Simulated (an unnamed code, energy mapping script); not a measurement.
**EuZnGe: energy mapping under LDA+U (4.8 eV, AMF)**

Aim: the exchange couplings of EuZnGe from the energies of a few collinear orders, and the ordering temperature that they give.

Main program and level: unnamed code; LDA with U = 4.8 eV on Eu f, around mean field, ortho-atomic projectors, SCF threshold 1e-09 eV, double counting around the mean field; plane waves, U on orthogonalised atomic orbitals unless named otherwise, collinear spin, no spin–orbit coupling.

### Step 1. Set-up

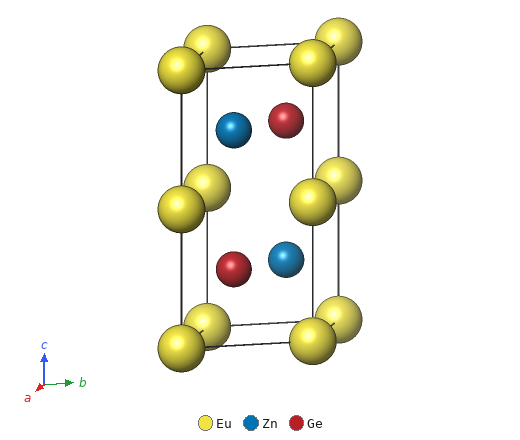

Start, viewed slightly off an axis; europium yellow, zinc blue, germanium red. Some periodic images of atoms are drawn too.

As a file:

```cif
data_structure
_symmetry_space_group_name_H-M 'P 1'
_symmetry_Int_Tables_number 1
_cell_length_a 4.2801
_cell_length_b 4.2801
_cell_length_c 8.6623
_cell_angle_alpha 90.000
_cell_angle_beta 90.000
_cell_angle_gamma 120.000
_cell_volume 137.43
loop_
_atom_site_label
_atom_site_type_symbol
_atom_site_fract_x
_atom_site_fract_y
_atom_site_fract_z
_atom_site_occupancy
Eu1 Eu 0.00000 0.00000 0.50000 1
Eu2 Eu 0.00000 0.00000 0.00000 1
Zn3 Zn 0.66667 0.33333 0.75000 1
Zn4 Zn 0.33333 0.66667 0.25000 1
Ge5 Ge 0.66667 0.33333 0.25000 1
Ge6 Ge 0.33333 0.66667 0.75000 1
```

The cell comes from a database of computed structures, and need not be the one that the compound takes in experiment.

The U corrects the self-interaction that lets semilocal functionals spread d and f electrons too far. Its value here is typed, not computed. Double counting around the mean field suits weakly correlated, itinerant shells better than the localised limit. Settings are also changed on purpose: SCF threshold 1e-09 eV, double counting around the mean field.

### Step 2. One set of occupation matrices for all orders

A corrected shell can settle in several orbital fillings. One parallel run, with an occupation width a fifth wider than the orders use, therefore is to supply the occupation matrices.

Input file input.yaml:

```yaml
crystal:
  lattice:
    - [4.28010825, 0.0, 0.0]
    - [-2.140054125, 3.706682475, 0.0]
    - [0.0, 0.0, 8.66232078]
  atoms:
    - { symbol: Eu, position: [0.0, 0.0, 0.5], spin: 7.0 }
    - { symbol: Eu, position: [0.0, 0.0, 0.0], spin: 7.0 }
    - { symbol: Zn, position: [0.666666667, 0.333333333, 0.75] }
    - { symbol: Zn, position: [0.333333333, 0.666666667, 0.25] }
    - { symbol: Ge, position: [0.666666667, 0.333333333, 0.25] }
    - { symbol: Ge, position: [0.333333333, 0.666666667, 0.75] }
magnetization:
  spin_polarized: true
kpoints:
  mp_grid: { grid: [8, 8, 4] }
hamiltonian:
  xc: lda
  hubbard:
    sites: [{ species: Eu, l: f, u_eff: 4.8 }]
    double_counting: amf
    projectors: ortho-atomic
scf:
  occupations: { method: fermi_dirac, width: 0.12 }
  convergence: { dr2_threshold: 1.0e-09 }
output:
  eigenvalues: true
```

The run is started by

```sh
> dft run input.yaml --threads 4 --pin off --max-ram 14336MiB --backend cpu --events-out ev --progress --plain --runs-dir out
```

Numbers of over 12 decimals in the logs are rounded to 6 here.

Log:

```text
Engine: dft, aarch64-unknown-linux-gnu
Pseudopotentials: kind: paw
Pseudopotential: Eu, paw, valence charge 17, recommended cutoff 420 eV (normal), Eu.paw
Pseudopotential: Zn, paw, valence charge 12, recommended cutoff 420 eV (normal), Zn.paw
Pseudopotential: Ge, paw, valence charge 14, recommended cutoff 420 eV (normal), Ge.paw
Functional definition: SPW92
  exchange = slater_x
  correlation = pw_c
Crystal: 6 atoms, lattice volume = 137.428 Å³
Basis set: ecut = 420 eV, 2663 PW (Γ)
Bands: 60, of which v1, the nominal top of the filled ones, is band 43 counted from 1 (42 counted from 0)
Symmetry: 24 space group operations
Space group: P63/mmc (ITA 194), of the structure as read, at distance tolerance 5.2e-5 Å
Magnetic group: BNS 194.263 (UNI 1493), of the structure as read, at distance tolerance 5.2e-5 Å
k-points: 30 of 256
Non-local potential: Eu, projectors of the file, l = 0: 3, l = 1: 2, l = 2: 2, l = 3: 3
Non-local potential: Zn, projectors of the file, l = 0: 2, l = 1: 2, l = 2: 3, l = 3: 1
Non-local potential: Ge, projectors of the file, l = 0: 2, l = 1: 2, l = 2: 3, l = 3: 1
PAW form: soft (Blöchl's): semilocal exchange-correlation on the pseudo side does not see the compensation charge
PAW frozen core: Eu, regenerated for the run's functional, and the local potential with it (the file was generated under x = pbe(κ = 0.804, μ = 0.219515), c = pbe(β = 0.066725))
PAW frozen core: Zn, regenerated for the run's functional, and the local potential with it (the file was generated under x = pbe(κ = 0.804, μ = 0.219515), c = pbe(β = 0.066725))
PAW frozen core: Ge, regenerated for the run's functional, and the local potential with it (the file was generated under x = pbe(κ = 0.804, μ = 0.219515), c = pbe(β = 0.066725))
PAW one-centre angular grid: Eu, 590 points (default); XC on 64 Gauss nodes
PAW one-centre angular grid: Zn, 590 points (default); XC on 64 Gauss nodes
PAW one-centre angular grid: Ge, 590 points (default); XC on 64 Gauss nodes
Initial density: superposition of atomic densities (chi_scale 0.1, normalization cell)
Starting moments: Σ|m| = 14 μB on 2 of 6 sites
Initial wavefunctions: pseudopotential atomic-orbital guess
Functional: x = slater, c = lda
SCF iter   1: F=—  HF=-32056.428654 eV  |F-HF|=—  |Δ(HF+E_count)|=         —  Δρ=2.49e-1 (↑2.49e-1 ↓1.85e-1)  dr2=8.89e0  dr2_m=5.82e1  M=14.423 μB ∫|m|=14.701 μB  β_m=1.00  ethr=3.10e-3  ⟨swp⟩=6.1  Hψ=13940  notcnv=0  defer=3
preconditioner: auto → Kerker (q_TF=auto, 2.523 Å⁻¹)  [metal: Δε(μ)=0.003 eV  Ē_g=13.372 eV  σ=0.120 eV  W_gap=0.01  n_scr=36 (ndim 8)  ℏωp=28.7 eV  f_vac=0.000  D(μ)=2.22/eV (n_scr^D=10)]
spin=Collinear: Kerker preconditioning applied to the charge; magnetization (m = ρ↑ − ρ↓) channel mixes plain (no charge-response kernel on spin).
SCF iter   2: F=—  HF=-32042.978983 eV  |F-HF|=—  |Δ(HF+E_count)|=    1.34e1  Δρ=2.00e-2 (↑1.88e-2 ↓2.00e-2)  dr2=1.02e0  dr2_m=3.16e-1  M=13.957 μB ∫|m|=14.212 μB  β_m=1.00  ethr=3.10e-3  ⟨swp⟩=3.5  Hψ=9983  notcnv=0  defer=73
SCF iter   3: F=—  HF=-32049.332584 eV  |F-HF|=—  |Δ(HF+E_count)|=    6.35e0  Δρ=2.20e-2 (↑2.20e-2 ↓8.61e-3)  dr2=1.26e0  dr2_m=9.96e-2  M=14.059 μB ∫|m|=14.330 μB  β_m=1.00  ethr=1.19e-3  ⟨swp⟩=2.1  Hψ=6610  notcnv=0  defer=76
SCF iter   4: F=—  HF=-32054.460189 eV  |F-HF|=—  |Δ(HF+E_count)|=    5.13e0  Δρ=6.40e-2 (↑6.40e-2 ↓5.07e-3)  dr2=4.73e0  dr2_m=1.40e0  M=13.144 μB ∫|m|=13.323 μB  β_m=0.30  ethr=1.19e-3  ⟨swp⟩=3.6  Hψ=8324  notcnv=0  defer=74
SCF iter   5: F=—  HF=-32056.951979 eV  |F-HF|=—  |Δ(HF+E_count)|=    2.49e0  Δρ=4.22e-3 (↑3.78e-3 ↓4.22e-3)  dr2=1.32e-2  dr2_m=1.38e-2  M=13.904 μB ∫|m|=14.105 μB  β_m=1.00  ethr=1.19e-3  ⟨swp⟩=2.7  Hψ=6746  notcnv=0  defer=126
SCF iter   6: F=—  HF=-32058.033279 eV  |F-HF|=—  |Δ(HF+E_count)|=    1.08e0  Δρ=9.00e-3 (↑9.00e-3 ↓2.26e-3)  dr2=1.41e-1  dr2_m=1.82e-2  M=13.998 μB ∫|m|=14.211 μB  β_m=1.00  ethr=1.54e-5  ⟨swp⟩=2.0  Hψ=6172  notcnv=0  defer=126
SCF iter   7: F=—  HF=-32058.601232 eV  |F-HF|=—  |Δ(HF+E_count)|=   5.68e-1  Δρ=4.21e-3 (↑4.21e-3 ↓1.85e-3)  dr2=3.47e-2  dr2_m=3.92e-3  M=13.950 μB ∫|m|=14.155 μB  β_m=1.00  ethr=1.54e-5  ⟨swp⟩=2.1  Hψ=6682  notcnv=0  defer=126
SCF iter   8: F=—  HF=-32058.838803 eV  |F-HF|=—  |Δ(HF+E_count)|=   2.38e-1  Δρ=2.06e-3 (↑2.06e-3 ↓1.03e-3)  dr2=7.96e-3  dr2_m=1.05e-3  M=13.934 μB ∫|m|=14.134 μB  β_m=0.30  ethr=1.54e-5  ⟨swp⟩=2.0  Hψ=5833  notcnv=0  defer=128
Mixer restart at iter 8: flushing history
spin-set hold released at iteration 8 (site moments contracting): the magnetisation degrees of freedom join the quasi-Newton model from the next iteration; the mixer history was flushed
SCF iter   9: F=—  HF=-32058.934013 eV  |F-HF|=—  |Δ(HF+E_count)|=   9.52e-2  Δρ=2.87e-3 (↑2.87e-3 ↓9.67e-4)  dr2=5.91e-3  dr2_m=4.45e-3  M=13.897 μB ∫|m|=14.092 μB  β_m=0.48  ethr=9.25e-6  ⟨swp⟩=2.0  Hψ=6638  notcnv=0  defer=129
[...]
SCF iter  30: F=—  HF=-32059.053871 eV  |F-HF|=—  |Δ(HF+E_count)|=   7.94e-9  Δρ=1.21e-6 (↑1.21e-6 ↓3.06e-7)  dr2=1.83e-9  dr2_m=4.72e-10  M=13.870 μB ∫|m|=14.055 μB  β_m=0.92  ethr=1.16e-12  ⟨swp⟩=8.6  Hψ=11341  notcnv=0
SCF iter  31: F=—  HF=-32059.053871 eV  |F-HF|=—  |Δ(HF+E_count)|=   2.52e-9  Δρ=1.58e-6 (↑1.58e-6 ↓2.00e-7)  dr2=4.17e-9  dr2_m=7.02e-10  M=13.870 μB ∫|m|=14.055 μB  β_m=0.69  ethr=2.12e-12  ⟨swp⟩=2.1  Hψ=5586  notcnv=0
SCF iter  32: F=-32059.053871 eV  HF=-32059.053871 eV  |F-HF|=1.06e-9  |Δ(HF+E_count)|=  5.57e-10  Δρ=7.22e-7 (↑7.22e-7 ↓1.10e-7)  dr2=9.51e-10  dr2_m=1.37e-10  M=13.870 μB ∫|m|=14.055 μB  ethr=1.16e-12  ⟨swp⟩=2.3  Hψ=8048  notcnv=0
SCF 1 converged in 32 iterations: F = -32059.053871 eV  dr2 = 9.51e-10
[...]
Symmetry: 8 space group operations
k-points: 63 of 256
[...]
Starting moments: Σ|m| = 14 μB on 2 of 6 sites; this step starts from the density that it was given
[...]
spin=Collinear: Kerker preconditioning applied to the charge; magnetization (m = ρ↑ − ρ↓) channel mixes plain (no charge-response kernel on spin).
[...]
```

It took 6.8 min on 4 threads of Arm Neoverse V1, shared host; peak memory 3.1 GiB.

The run was stopped unfinished when the time set aside for it ran out, so what it printed is not taken as a result.

No matrices came of it, so the orders below start without them.

### Step 3. Order 1: parallel, cell A of 12 atoms

The parallel order is the zero of energy for this cell and mesh.

Input file input.yaml:

```yaml
crystal:
  lattice:
    - [-4.28010825, 0.0, 0.0]
    - [0.0, 7.41336495, 0.0]
    - [2.140054125, -3.706682475, -8.66232078]
  atoms:
    - { symbol: Eu, position: [0.75, 0.75, 0.5], spin: 7.0 }
    - { symbol: Eu, position: [0.25, 0.25, 0.5], spin: 7.0 }
    - { symbol: Eu, position: [0.0, 0.0, 0.0], spin: 7.0 }
    - { symbol: Eu, position: [0.5, 0.5, 0.0], spin: 7.0 }
    - { symbol: Zn, position: [0.125, 0.791666666, 0.25] }
    - { symbol: Zn, position: [0.625, 0.291666667, 0.25] }
    - { symbol: Zn, position: [0.875, 0.208333334, 0.75] }
    - { symbol: Zn, position: [0.375, 0.708333333, 0.75] }
    - { symbol: Ge, position: [0.375, 0.041666667, 0.75] }
    - { symbol: Ge, position: [0.875, 0.541666667, 0.75] }
    - { symbol: Ge, position: [0.625, 0.958333333, 0.25] }
    - { symbol: Ge, position: [0.125, 0.458333333, 0.25] }
magnetization:
  spin_polarized: true
kpoints:
  mp_grid: { grid: [7, 7, 7] }
hamiltonian:
  xc: lda
  hubbard:
    sites: [{ species: Eu, l: f, u_eff: 4.8 }]
    double_counting: amf
    projectors: ortho-atomic
scf:
  occupations: { method: fermi_dirac, width: 0.1 }
  convergence: { dr2_threshold: 1.0e-09 }
output:
  eigenvalues: true
```

Log:

```text
Engine: dft, aarch64-unknown-linux-gnu
Pseudopotentials: kind: paw
Pseudopotential: Eu, paw, valence charge 17, recommended cutoff 420 eV (normal), Eu.paw
Pseudopotential: Zn, paw, valence charge 12, recommended cutoff 420 eV (normal), Zn.paw
Pseudopotential: Ge, paw, valence charge 14, recommended cutoff 420 eV (normal), Ge.paw
Functional definition: SPW92
  exchange = slater_x
  correlation = pw_c
Crystal: 12 atoms, lattice volume = 274.855 Å³
Basis set: ecut = 420 eV, 5343 PW (Γ)
Bands: 120, of which v1, the nominal top of the filled ones, is band 86 counted from 1 (85 counted from 0)
Symmetry: 16 space group operations
Space group: P63/mmc (ITA 194), of the structure as read, at distance tolerance 6.5e-5 Å
Magnetic group: BNS 194.263 (UNI 1493), of the structure as read, at distance tolerance 6.5e-5 Å
k-points: 64 of 343
Non-local potential: Eu, projectors of the file, l = 0: 3, l = 1: 2, l = 2: 2, l = 3: 3
Non-local potential: Zn, projectors of the file, l = 0: 2, l = 1: 2, l = 2: 3, l = 3: 1
Non-local potential: Ge, projectors of the file, l = 0: 2, l = 1: 2, l = 2: 3, l = 3: 1
PAW form: soft (Blöchl's): semilocal exchange-correlation on the pseudo side does not see the compensation charge
PAW frozen core: Eu, regenerated for the run's functional, and the local potential with it (the file was generated under x = pbe(κ = 0.804, μ = 0.219515), c = pbe(β = 0.066725))
PAW frozen core: Zn, regenerated for the run's functional, and the local potential with it (the file was generated under x = pbe(κ = 0.804, μ = 0.219515), c = pbe(β = 0.066725))
PAW frozen core: Ge, regenerated for the run's functional, and the local potential with it (the file was generated under x = pbe(κ = 0.804, μ = 0.219515), c = pbe(β = 0.066725))
PAW one-centre angular grid: Eu, 590 points (default); XC on 64 Gauss nodes
PAW one-centre angular grid: Zn, 590 points (default); XC on 64 Gauss nodes
PAW one-centre angular grid: Ge, 590 points (default); XC on 64 Gauss nodes
Initial density: superposition of atomic densities (chi_scale 0.1, normalization cell)
Starting moments: Σ|m| = 28 μB on 4 of 12 sites
Initial wavefunctions: pseudopotential atomic-orbital guess
Functional: x = slater, c = lda
SCF iter   1: F=—  HF=-64112.820459 eV  |F-HF|=—  |Δ(HF+E_count)|=         —  Δρ=2.49e-1 (↑2.49e-1 ↓1.84e-1)  dr2=1.78e1  dr2_m=1.16e2  M=28.760 μB ∫|m|=29.360 μB  β_m=1.00  ethr=3.10e-3  ⟨swp⟩=5.9  Hψ=60010  notcnv=0  defer=45
preconditioner: auto → Kerker (q_TF=auto, 2.523 Å⁻¹)  [metal: Δε(μ)=0.023 eV  Ē_g=13.367 eV  σ=0.100 eV  W_gap=0.06  n_scr=76 (ndim 8)  ℏωp=28.7 eV  f_vac=0.000  D(μ)=4.28/eV (n_scr^D=16)]
spin=Collinear: Kerker preconditioning applied to the charge; magnetization (m = ρ↑ − ρ↓) channel mixes plain (no charge-response kernel on spin).
[...]
SCF iter   4: F=—  HF=-64108.261799 eV  |F-HF|=—  |Δ(HF+E_count)|=    1.09e1  Δρ=6.97e-2 (↑6.97e-2 ↓5.01e-3)  dr2=1.13e1  dr2_m=3.31e0  M=26.213 μB ∫|m|=26.567 μB  β_m=0.30  ethr=1.17e-3  ⟨swp⟩=3.5  Hψ=40236  notcnv=0  defer=1352
SCF iter   5: F=—  HF=-64113.772923 eV  |F-HF|=—  |Δ(HF+E_count)|=    5.51e0  Δρ=4.54e-3 (↑2.53e-3 ↓4.54e-3)  dr2=3.65e-2  dr2_m=1.69e-2  M=27.828 μB ∫|m|=28.232 μB  β_m=1.00  ethr=1.17e-3  ⟨swp⟩=3.4  Hψ=30160  notcnv=0  defer=1295
SCF iter   6: F=—  HF=-64115.929343 eV  |F-HF|=—  |Δ(HF+E_count)|=    2.16e0  Δρ=9.23e-3 (↑9.23e-3 ↓2.17e-3)  dr2=2.59e-1  dr2_m=4.58e-2  M=28.035 μB ∫|m|=28.477 μB  β_m=1.00  ethr=2.12e-5  ⟨swp⟩=2.2  Hψ=29029  notcnv=0  defer=1290
SCF iter   7: F=—  HF=-64117.085838 eV  |F-HF|=—  |Δ(HF+E_count)|=    1.16e0  Δρ=6.27e-3 (↑6.27e-3 ↓1.91e-3)  dr2=1.35e-1  dr2_m=1.78e-2  M=27.980 μB ∫|m|=28.405 μB  β_m=1.00  ethr=2.12e-5  ⟨swp⟩=2.6  Hψ=27161  notcnv=0  defer=1286
SCF iter   8: F=—  HF=-64117.582702 eV  |F-HF|=—  |Δ(HF+E_count)|=   4.97e-1  Δρ=2.97e-3 (↑2.97e-3 ↓1.22e-3)  dr2=3.09e-2  dr2_m=4.28e-3  M=27.932 μB ∫|m|=28.343 μB  β_m=0.30  ethr=2.12e-5  ⟨swp⟩=2.6  Hψ=26105  notcnv=0  defer=1274
Mixer restart at iter 8: flushing history
spin-set hold released at iteration 8 (site moments contracting): the magnetisation degrees of freedom join the quasi-Newton model from the next iteration; the mixer history was flushed
SCF iter   9: F=—  HF=-64117.779934 eV  |F-HF|=—  |Δ(HF+E_count)|=   1.97e-1  Δρ=4.21e-3 (↑4.21e-3 ↓1.09e-3)  dr2=2.94e-2  dr2_m=1.71e-2  M=27.829 μB ∫|m|=28.221 μB  β_m=0.43  ethr=1.80e-5  ⟨swp⟩=2.5  Hψ=23743  notcnv=0  defer=1267
[...]
SCF 1 converged in 60 iterations: F = -64118.020688 eV  dr2 = 7.26e-11
[...]
Following the negative reading down, search 1: the free energy F (with its fill's electron-count term) along its direction. At the converged state itself: F - F(close) = +0.000e0 eV
  point 1 (+, 4.0e-4 eV away): F - F(close) = -7.502e-6 eV
  point 2 (+, 1.6e-3 eV away): F - F(close) = -1.087e-5 eV
  point 3 (+, 6.4e-3 eV away): F - F(close) = +2.140e-4 eV
  point 4 (-, 4.0e-4 eV away): F - F(close) = -9.178e-6 eV
  point 5 (-, 1.6e-3 eV away): F - F(close) = -2.786e-5 eV
  point 6 (-, 6.4e-3 eV away): F - F(close) = +7.441e-5 eV
  point 7 (-, 2.6e-2 eV away): F - F(close) = +3.502e-3 eV
Following the negative reading down, search 2: the free energy F (with its fill's electron-count term) along its direction. At the converged state itself: F - F(close) = +0.000e0 eV
  point 1 (+, 4.0e-4 eV away): F - F(close) = -2.384e-3 eV
  point 2 (+, 1.6e-3 eV away): F - F(close) = -9.347e-3 eV
  point 3 (+, 6.4e-3 eV away): F - F(close) = -3.448e-2 eV
  point 4 (+, 2.6e-2 eV away): F - F(close) = -9.951e-2 eV
  point 5 (+, 1.0e-1 eV away): F - F(close) = -5.669e-2 eV
  point 6 (-, 1.6e-3 eV away): F - F(close) = -9.313e-3 eV
  point 7 (-, 6.4e-3 eV away): F - F(close) = -3.426e-2 eV
  point 8 (-, 2.6e-2 eV away): F - F(close) = -9.838e-2 eV
  point 9 (-, 1.0e-1 eV away): F - F(close) = -5.261e-2 eV
[...]
Starting moments: Σ|m| = 28 μB on 4 of 12 sites; this step starts from the density that it was given
[...]
spin=Collinear: Kerker preconditioning applied to the charge; magnetization (m = ρ↑ − ρ↓) channel mixes plain (no charge-response kernel on spin).
[...]
spin=Collinear: Kerker preconditioning applied to the charge; magnetization (m = ρ↑ − ρ↓) channel mixes plain (no charge-response kernel on spin).
[...]
```

The job ended after 23 min (4 threads; peak memory 10 GiB).

The run was stopped unfinished when the time set aside for it ran out, so what it printed is not taken as a result.

(Continued in part 2 of 2.)

[Logs and program files are shortened in this print: banners, set-up blocks, solver, clock and traceback lines can be left out without a mark of their own.]

[Logs are printed without paths, hosts, clocks, repeated set-up lines and the standing remarks that a program may print on its own settings, such as how far it seeks lower states.]

[Hosts, paths, dates, database ids (printed as entryN), source tags and the programs' standing remarks are cut or masked in the printed files.]

[Where a cell is said to come from a database of computed structures, the database is the Materials Project.]
